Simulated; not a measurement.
## Run report: C3H6S, molecular dynamics (part 1 of 2)

C3H6S, SMILES C1CSC1, computed with RKS revPBE-d3bj/def2-SVP.

The geometry comes from this level: PBE0-D4/def2-TZVP.

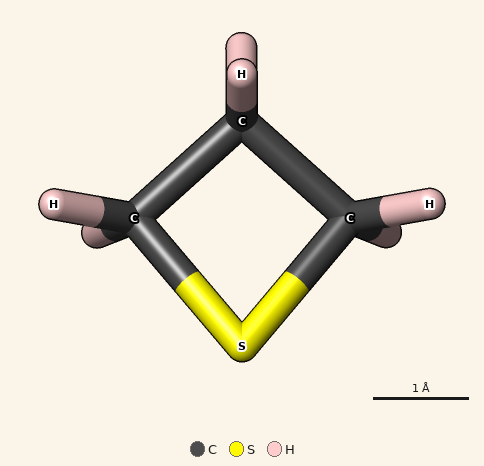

*The input geometry (stick view, seen at a tilt).*

Bond lengths as drawn: C–C 1.53 Å, C–H 1.09 Å and C–S 1.83 Å.

**The input**
```yaml
crystal:
  periodic: [false, false, false]
  atoms:
    - {symbol: C, position_ang: [-0.542521, 0.396274, -0.252242]}
    - {symbol: C, position_ang: [-0.261304, -1.109782, -0.307839]}
    - {symbol: S, position_ang: [0.949812, -0.962764, 1.056689]}
    - {symbol: C, position_ang: [0.734081, 0.770614, 0.509686]}
    - {symbol: H, position_ang: [-0.677734, 0.887988, -1.218611]}
    - {symbol: H, position_ang: [-1.421981, 0.594589, 0.362405]}
    - {symbol: H, position_ang: [0.226215, -1.427297, -1.231385]}
    - {symbol: H, position_ang: [-1.101153, -1.770278, -0.095875]}
    - {symbol: H, position_ang: [0.624119, 1.488957, 1.321117]}
    - {symbol: H, position_ang: [1.553765, 1.080600, -0.141047]}
basis:
  gaussian: {orbitals: def2-SVP}
hamiltonian: {xc: {name: revPBE}, dispersion: d3bj}
md: {timestep: 0.5 fs, n_steps: 30, ensemble: nve, temperature: 300, initial_velocities: maxwell_boltzmann, seed: 85}
```

Launch command:
```bash
dft run in.yaml --threads 4 --pin off --events-out ev --progress --plain --max-ram 10444MiB
```

**The program's output**
```
Functional definition: revPBE
  name "revPBE"
  cite "Zhang & Yang, Phys. Rev. Lett. 80, 890 (1998) doi:10.1103/PhysRevLett.80.890"
  cite "Perdew, Burke & Ernzerhof, Phys. Rev. Lett. 77, 3865 (1996) doi:10.1103/PhysRevLett.77.3865"
  parameter kappa = 1.245
  parameter beta = 0.06672455060314922
  exchange = pbe_x(kappa = kappa, mu = beta*pi^2/3)
  correlation = pbe_c(beta = beta)
1027 factors; their error is unknown
mean field evaluation 1: about -14025.6477 eV, gradient 6.0e1 eV
mean field evaluation 2: about -14005.4549 eV, gradient 1.0e2 eV
mean field evaluation 4: about -14034.9486 eV, gradient 3.1e0 eV
mean field evaluation 8: about -14034.9785 eV, gradient 7.9e-2 eV
mean field evaluation 16: about -14034.9203 eV, gradient 7.1e-5 eV
mean field -14034.92030624 eV, -515.7738080436 hartree, gradient 7.1e-5 eV, S^2 0.000000; 0 other end points of the search recorded, 0 dependent functions left out
the calculation of the forces begins
reference -14034.92034218 eV, -515.7738093645 hartree; 20, 20 occupied and 70, 70 virtual orbitals, 1027 factors
md step     0: t =     0.00 fs  T =   300.0 K  F+E_penalty+E_count = -14035.48165904 eV  E_kin = 0.310224 eV  conserved = -14035.17143504 eV  (28 SCF iters)
these checks for a lower state are left out or cut short: starts, cluster_reference, orbital_swaps, neighbouring_geometries, increment
1027 factors; their error is unknown
mean field -14034.90550569 eV, -515.7732641336 hartree, gradient 2.6e-5 eV, S^2 0.000000; 0 other end points of the search recorded, 0 dependent functions left out
the calculation of the forces begins
reference -14034.90554167 eV, -515.7732654556 hartree; 20, 20 occupied and 70, 70 virtual orbitals, 1027 factors
md step     1: t =     0.50 fs  T =   286.3 K  F+E_penalty+E_count = -14035.46724287 eV  E_kin = 0.296060 eV  conserved = -14035.17118263 eV  (29 SCF iters)
[... from here on the SCF iterations and repeated set-up lines of each step are left out, up to the last step ...]
md step     2: t =     1.00 fs  T =   259.6 K  F+E_penalty+E_count = -14035.43909646 eV  E_kin = 0.268441 eV  conserved = -14035.17065523 eV  (29 SCF iters)
md step     3: t =     1.50 fs  T =   227.4 K  F+E_penalty+E_count = -14035.40527609 eV  E_kin = 0.235181 eV  conserved = -14035.17009535 eV  (31 SCF iters)
md step     4: t =     2.00 fs  T =   197.9 K  F+E_penalty+E_count = -14035.37434122 eV  E_kin = 0.204596 eV  conserved = -14035.16974516 eV  (31 SCF iters)
md step     5: t =     2.50 fs  T =   176.0 K  F+E_penalty+E_count = -14035.35171096 eV  E_kin = 0.182002 eV  conserved = -14035.16970868 eV  (31 SCF iters)
md step     6: t =     3.00 fs  T =   162.6 K  F+E_penalty+E_count = -14035.33805136 eV  E_kin = 0.168142 eV  conserved = -14035.16990965 eV  (31 SCF iters)
md step     7: t =     3.50 fs  T =   154.9 K  F+E_penalty+E_count = -14035.33033289 eV  E_kin = 0.160161 eV  conserved = -14035.17017183 eV  (31 SCF iters)
md step     8: t =     4.00 fs  T =   149.0 K  F+E_penalty+E_count = -14035.32442206 eV  E_kin = 0.154076 eV  conserved = -14035.17034614 eV  (31 SCF iters)
md step     9: t =     4.50 fs  T =   142.1 K  F+E_penalty+E_count = -14035.31736340 eV  E_kin = 0.146980 eV  conserved = -14035.17038378 eV  (31 SCF iters)
md step    10: t =     5.00 fs  T =   133.4 K  F+E_penalty+E_count = -14035.30823099 eV  E_kin = 0.137906 eV  conserved = -14035.17032498 eV  (31 SCF iters)
md step    11: t =     5.50 fs  T =   123.2 K  F+E_penalty+E_count = -14035.29764696 eV  E_kin = 0.127406 eV  conserved = -14035.17024089 eV  (31 SCF iters)
md step    12: t =     6.00 fs  T =   112.8 K  F+E_penalty+E_count = -14035.28679331 eV  E_kin = 0.116616 eV  conserved = -14035.17017697 eV  (31 SCF iters)
md step    13: t =     6.50 fs  T =   103.1 K  F+E_penalty+E_count = -14035.27675136 eV  E_kin = 0.106624 eV  conserved = -14035.17012722 eV  (32 SCF iters)
md step    14: t =     7.00 fs  T =    95.3 K  F+E_penalty+E_count = -14035.26856141 eV  E_kin = 0.098514 eV  conserved = -14035.17004699 eV  (32 SCF iters)
md step    15: t =     7.50 fs  T =    90.8 K  F+E_penalty+E_count = -14035.26381950 eV  E_kin = 0.093922 eV  conserved = -14035.16989737 eV  (32 SCF iters)
md step    16: t =     8.00 fs  T =    92.3 K  F+E_penalty+E_count = -14035.26514721 eV  E_kin = 0.095446 eV  conserved = -14035.16970115 eV  (32 SCF iters)
md step    17: t =     8.50 fs  T =   102.7 K  F+E_penalty+E_count = -14035.27573738 eV  E_kin = 0.106172 eV  conserved = -14035.16956538 eV  (31 SCF iters)
md step    18: t =     9.00 fs  T =   123.8 K  F+E_penalty+E_count = -14035.29769414 eV  E_kin = 0.128061 eV  conserved = -14035.16963265 eV  (30 SCF iters)
md step    19: t =     9.50 fs  T =   154.7 K  F+E_penalty+E_count = -14035.32993783 eV  E_kin = 0.159965 eV  conserved = -14035.16997237 eV  (32 SCF iters)
md step    20: t =    10.00 fs  T =   190.3 K  F+E_penalty+E_count = -14035.36725113 eV  E_kin = 0.196752 eV  conserved = -14035.17049881 eV  (32 SCF iters)
md step    21: t =    10.50 fs  T =   223.0 K  F+E_penalty+E_count = -14035.40162716 eV  E_kin = 0.230633 eV  conserved = -14035.17099424 eV  (31 SCF iters)
md step    22: t =    11.00 fs  T =   245.9 K  F+E_penalty+E_count = -14035.42554703 eV  E_kin = 0.254316 eV  conserved = -14035.17123086 eV  (32 SCF iters)
md step    23: t =    11.50 fs  T =   255.6 K  F+E_penalty+E_count = -14035.43539425 eV  E_kin = 0.264290 eV  conserved = -14035.17110403 eV  (32 SCF iters)
md step    24: t =    12.00 fs  T =   253.7 K  F+E_penalty+E_count = -14035.43301733 eV  E_kin = 0.262320 eV  conserved = -14035.17069704 eV  (32 SCF iters)
md step    25: t =    12.50 fs  T =   245.9 K  F+E_penalty+E_count = -14035.42448073 eV  E_kin = 0.254244 eV  conserved = -14035.17023700 eV  (32 SCF iters)
md step    26: t =    13.00 fs  T =   238.6 K  F+E_penalty+E_count = -14035.41667028 eV  E_kin = 0.246709 eV  conserved = -14035.16996146 eV  (32 SCF iters)
md step    27: t =    13.50 fs  T =   235.7 K  F+E_penalty+E_count = -14035.41374644 eV  E_kin = 0.243772 eV  conserved = -14035.16997412 eV  (32 SCF iters)
md step    28: t =    14.00 fs  T =   237.3 K  F+E_penalty+E_count = -14035.41554951 eV  E_kin = 0.245350 eV  conserved = -14035.17019935 eV  (31 SCF iters)
md step    29: t =    14.50 fs  T =   240.0 K  F+E_penalty+E_count = -14035.41864488 eV  E_kin = 0.248181 eV  conserved = -14035.17046356 eV  (31 SCF iters)
these checks for a lower state are left out or cut short: starts, cluster_reference, orbital_swaps, neighbouring_geometries, increment
1027 factors; their error is unknown
mean field -14034.87011343 eV, -515.7719634919 hartree, gradient 7.4e-6 eV, S^2 0.000000; 0 other end points of the search recorded, 0 dependent functions left out
the calculation of the forces begins
reference -14034.87014971 eV, -515.7719648253 hartree; 20, 20 occupied and 70, 70 virtual orbitals, 1027 factors
1027 factors; their error is unknown
mean field evaluation 256: about -14034.8836 eV, gradient 3.9e0 eV
mean field -14034.87011343 eV, -515.7719634919 hartree, gradient 1.8e-5 eV, S^2 0.000000; 1 other end points of the search recorded, 0 dependent functions left out
the calculation of the forces begins
reference -14034.87014971 eV, -515.7719648253 hartree; 20, 20 occupied and 70, 70 virtual orbitals, 1027 factors
md step    30: t =    15.00 fs  T =   240.1 K  F+E_penalty+E_count = -14035.41886742 eV  E_kin = 0.248246 eV  conserved = -14035.17062177 eV  (30 SCF iters)
```

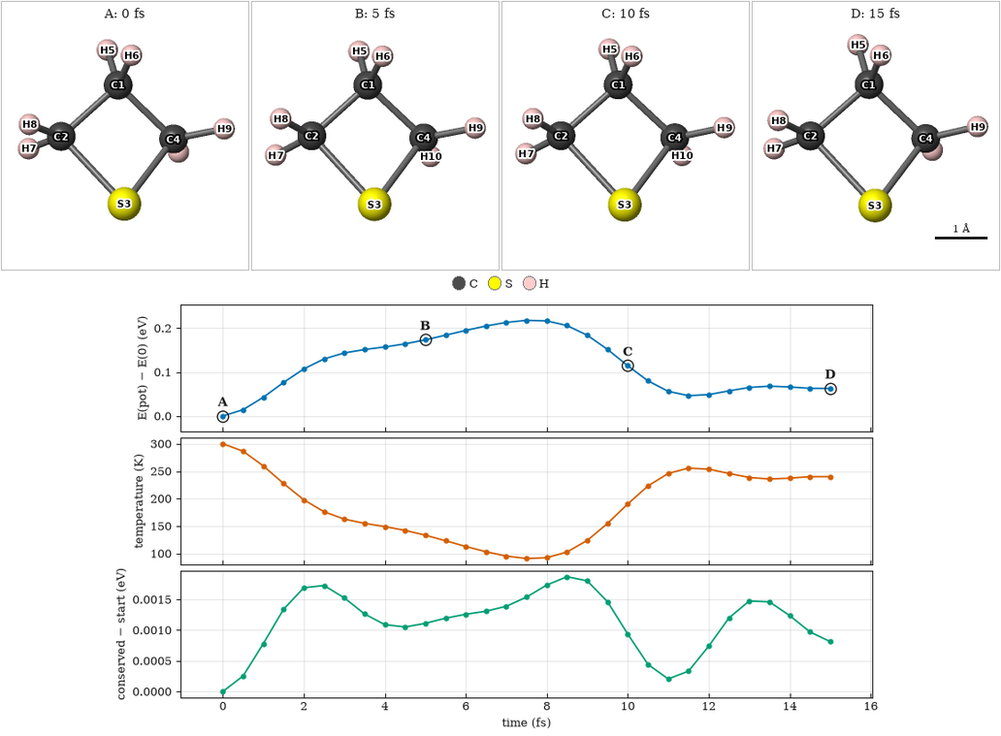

*Frames of the molecular dynamics (ball-and-stick, seen at a tilt) above the curves, on which the letters mark them.*

The trajectory kept here has 31 frames over 15 fs. The temperature starts at 300 K, ranges from 91 to 300 K and averages 198 K over the second half. The potential energy ends 0.063 eV above its first value. The conserved quantity stays within 0.0019 eV. After an unweighted best fit of the last frame on the first, the root-mean-square displacement is 0.06 Å.

```
Total energy: -14035.41890371 eV, -515.7921311626 hartree
Atom 0 at    -0.542852     0.415745    -0.274914 Å, force    -0.324532    -0.528778     0.303812 eV/Å
Atom 1 at    -0.280015    -1.124847    -0.326603 Å, force    -0.807567    -0.581482    -0.286858 eV/Å
Atom 2 at     0.965495    -0.979268     1.073239 Å, force    -0.155406     0.300455    -0.369327 eV/Å
Atom 3 at     0.737275     0.804473     0.510765 Å, force    -0.686122     0.073783     0.444992 eV/Å
Atom 4 at    -0.785056     0.927897    -1.225689 Å, force     0.384108     0.034694    -0.233699 eV/Å
Atom 5 at    -1.440392     0.569463     0.351770 Å, force    -0.003453     0.092834     0.229730 eV/Å
Atom 6 at     0.195448    -1.499639    -1.292838 Å, force    -0.306769     0.298388     0.783569 eV/Å
Atom 7 at    -1.215485    -1.781578    -0.089443 Å, force     1.358208     0.789152    -0.292221 eV/Å
Atom 8 at     0.590924     1.549757     1.344668 Å, force     0.101829    -0.464213    -0.381761 eV/Å
Atom 9 at     1.547841     1.157629    -0.137365 Å, force     0.439705    -0.014834    -0.198235 eV/Å
Dipole moment:    -0.197936     0.215351    -0.228285 e Å
```

**Trajectory as extended XYZ (Å, eV, eV/Å), 31 frames, from step=0 to step=30**
```
10
Properties=species:S:1:pos:R:3:forces:R:3 step=0 time_fs=0.0 energy=-14035.48166 temperature=300.0
C    -0.5425    0.3963   -0.2522    0.0552  -0.0004  -0.0663
C    -0.2613   -1.1098   -0.3078   -0.0564   0.1384   0.0175
S     0.9498   -0.9628    1.0567    0.5099  -0.5602   0.6677
C     0.7341    0.7706    0.5097   -0.1401  -0.0197  -0.0513
H    -0.6777    0.8880   -1.2186   -0.0952   0.2751  -0.5169
H    -1.4220    0.5946    0.3624   -0.4651   0.1143   0.3033
H     0.2262   -1.4273   -1.2314    0.2456  -0.2005  -0.5428
H    -1.1012   -1.7703   -0.0959   -0.4819  -0.4007   0.0931
H     0.6241    1.4890    1.3211   -0.0385   0.4369   0.4572
H     1.5538    1.0806   -0.1410    0.4664   0.2167  -0.3614
10
Properties=species:S:1:pos:R:3:forces:R:3 step=1 time_fs=0.5 energy=-14035.46724 temperature=286.3
C    -0.5441    0.3944   -0.2514    0.3410  -0.0081  -0.0077
C    -0.2602   -1.1068   -0.3089   -0.4338  -0.3270   0.1029
S     0.9501   -0.9629    1.0566    0.4937  -0.5588   0.6903
C     0.7340    0.7718    0.5071   -0.5028  -0.0936   0.4623
H    -0.6679    0.8860   -1.2109   -0.1862   0.3901  -0.7488
H    -1.4167    0.5920    0.3653   -0.5945   0.1395   0.3612
H     0.2341   -1.4416   -1.2259    0.1558  -0.1241  -0.4909
H    -1.1195   -1.7668   -0.0933   -0.0566  -0.1330  -0.0151
H     0.6203    1.4885    1.3258   -0.0197   0.3423   0.3258
H     1.5519    1.0734   -0.1265    0.8030   0.3727  -0.6800
10
Properties=species:S:1:pos:R:3:forces:R:3 step=2 time_fs=1.0 energy=-14035.43910 temperature=259.6
C    -0.5456    0.3926   -0.2506    0.5667   0.0233   0.0251
C    -0.2593   -1.1038   -0.3099   -0.7584  -0.7805   0.1422
S     0.9504   -0.9631    1.0565    0.4742  -0.5546   0.7098
C     0.7338    0.7729    0.5045   -0.8201  -0.1292   0.9507
H    -0.6585    0.8850   -1.2050   -0.2672   0.4758  -0.9196
H    -1.4128    0.5897    0.3690   -0.6753   0.1550   0.3853
H     0.2423   -1.4563   -1.2216    0.0425  -0.0301  -0.3982
H    -1.1380   -1.7636   -0.0908    0.3440   0.1052  -0.1166
H     0.6164    1.4889    1.3312    0.0049   0.2288   0.1687
H     1.5520    1.0672   -0.1136    1.0886   0.5061  -0.9474
10
Properties=species:S:1:pos:R:3:forces:R:3 step=3 time_fs=1.5 energy=-14035.40528 temperature=227.4
C    -0.5471    0.3907   -0.2498    0.7202   0.1050   0.0185
C    -0.2584   -1.1011   -0.3109   -1.0116  -1.1995   0.1415
S     0.9507   -0.9633    1.0565    0.4515  -0.5478   0.7262
C     0.7335    0.7741    0.5022   -1.0366  -0.1223   1.3602
H    -0.6498    0.8851   -1.2012   -0.3362   0.5206  -1.0073
H    -1.4105    0.5877    0.3736   -0.6994   0.1591   0.3691
H     0.2506   -1.4710   -1.2183   -0.0859   0.0776  -0.2789
H    -1.1557   -1.7602   -0.0886    0.6934   0.2976  -0.2040
H     0.6125    1.4898    1.3371    0.0330   0.1099   0.0016
H     1.5546    1.0621   -0.1029    1.2716   0.5999  -1.1270
10
Properties=species:S:1:pos:R:3:forces:R:3 step=4 time_fs=2.0 energy=-14035.37434 temperature=197.9
C    -0.5483    0.3889   -0.2490    0.7984   0.2414  -0.0354
C    -0.2578   -1.0985   -0.3119   -1.1889  -1.5692   0.1121
S     0.9511   -0.9636    1.0566    0.4257  -0.5387   0.7394
C     0.7329    0.7752    0.5001   -1.1082  -0.0723   1.6494
H    -0.6419    0.8865   -1.1999   -0.3926   0.5175  -1.0006
H    -1.4099    0.5862    0.3791   -0.6654   0.1511   0.3113
H     0.2587   -1.4855   -1.2156   -0.2193   0.1934  -0.1488
H    -1.1717   -1.7561   -0.0868    0.9771   0.4373  -0.2732
H     0.6087    1.4910    1.3429    0.0623  -0.0027  -0.1606
H     1.5604    1.0585   -0.0949    1.3109   0.6420  -1.1936
10
Properties=species:S:1:pos:R:3:forces:R:3 step=5 time_fs=2.5 energy=-14035.35171 temperature=176.0
C    -0.5494    0.3871   -0.2482    0.8075   0.4286  -0.1366
C    -0.2574   -1.0963   -0.3128   -1.2946  -1.8797   0.0664
S     0.9515   -0.9639    1.0567    0.3971  -0.5270   0.7492
C     0.7322    0.7763    0.4984   -1.0162   0.0151   1.7997
H    -0.6349    0.8891   -1.2010   -0.4374   0.4667  -0.9015
H    -1.4109    0.5850    0.3854   -0.5789   0.1319   0.2159
H     0.2663   -1.4996   -1.2133   -0.3481   0.3105  -0.0226
H    -1.1854   -1.7509   -0.0858    1.1896   0.5240  -0.3227
H     0.6050    1.4922    1.3484    0.0905  -0.0997  -0.3057
H     1.5692    1.0564   -0.0898    1.1904   0.6295  -1.1422
10
Properties=species:S:1:pos:R:3:forces:R:3 step=6 time_fs=3.0 energy=-14035.33805 temperature=162.6
C    -0.5504    0.3854   -0.2475    0.7609   0.6545  -0.2769
C    -0.2573   -1.0945   -0.3138   -1.3370  -2.1237   0.0159
S     0.9519   -0.9643    1.0568    0.3664  -0.5127   0.7553
C     0.7312    0.7774    0.4970   -0.7744   0.1263   1.8174
H    -0.6289    0.8928   -1.2042   -0.4718   0.3750  -0.7250
H    -1.4133    0.5842    0.3922   -0.4512   0.1040   0.0915
H     0.2731   -1.5129   -1.2111   -0.4636   0.4220   0.0877
H    -1.1963   -1.7445   -0.0854    1.3297   0.5599  -0.3519
H     0.6016    1.4931    1.3531    0.1159  -0.1749  -0.4246
H     1.5809    1.0559   -0.0875    0.9252   0.5695  -0.9892
10
Properties=species:S:1:pos:R:3:forces:R:3 step=7 time_fs=3.5 energy=-14035.33033 temperature=154.9
C    -0.5512    0.3838   -0.2467    0.6763   0.9014  -0.4424
C    -0.2575   -1.0930   -0.3147   -1.3239  -2.2953  -0.0307
S     0.9524   -0.9646    1.0570    0.3341  -0.4953   0.7573
C     0.7301    0.7785    0.4960   -0.4233   0.2429   1.7275
H    -0.6241    0.8974   -1.2092   -0.4973   0.2541  -0.4950
H    -1.4168    0.5835    0.3992   -0.2973   0.0704  -0.0504
H     0.2788   -1.5253   -1.2086   -0.5591   0.5219   0.1729
H    -1.2039   -1.7367   -0.0860    1.3978   0.5481  -0.3610
H     0.5984    1.4936    1.3568    0.1369  -0.2244  -0.5112
H     1.5948    1.0567   -0.0875    0.5558   0.4761  -0.7670
10
Properties=species:S:1:pos:R:3:forces:R:3 step=8 time_fs=4.0 energy=-14035.32442 temperature=149.0
C    -0.5518    0.3824   -0.2461    0.5718   1.1495  -0.6169
C    -0.2579   -1.0921   -0.3157   -1.2608  -2.3889  -0.0676
S     0.9528   -0.9651    1.0573    0.3008  -0.4746   0.7549
C     0.7288    0.7797    0.4954   -0.0161   0.3457   1.5627
H    -0.6205    0.9027   -1.2153   -0.5150   0.1179  -0.2387
H    -1.4209    0.5831    0.4060   -0.1326   0.0346  -0.1973
H     0.2831   -1.5363   -1.2057   -0.6295   0.6052   0.2272
H    -1.2082   -1.7276   -0.0874    1.3939   0.4908  -0.3500
H     0.5956    1.4936    1.3593    0.1527  -0.2462  -0.5617
H     1.6100    1.0586   -0.0893    0.1347   0.3661  -0.5125
10
Properties=species:S:1:pos:R:3:forces:R:3 step=9 time_fs=4.5 energy=-14035.31736 temperature=142.1
C    -0.5524    0.3813   -0.2456    0.4640   1.3798  -0.7855
C    -0.2585   -1.0916   -0.3166   -1.1498  -2.3992  -0.0913
S     0.9534   -0.9655    1.0576    0.2671  -0.4507   0.7476
C     0.7276    0.7809    0.4950    0.3962   0.4190   1.3530
H    -0.6181    0.9082   -1.2221   -0.5255  -0.0201   0.0182
H    -1.4254    0.5827    0.4124    0.0286  -0.0002  -0.3377
H     0.2859   -1.5460   -1.2023   -0.6716   0.6679   0.2471
H    -1.2092   -1.7174   -0.0896    1.3166   0.3893  -0.3187
H     0.5931    1.4930    1.3605    0.1626  -0.2400  -0.5744
H     1.6256    1.0614   -0.0923   -0.2882   0.2541  -0.2584
```

Timing: a run of the calculation behind this (10 atoms in its input) took 25 s (wall time) on 4 threads of Arm Neoverse V1. The host was shared with other jobs. The program was a development build.
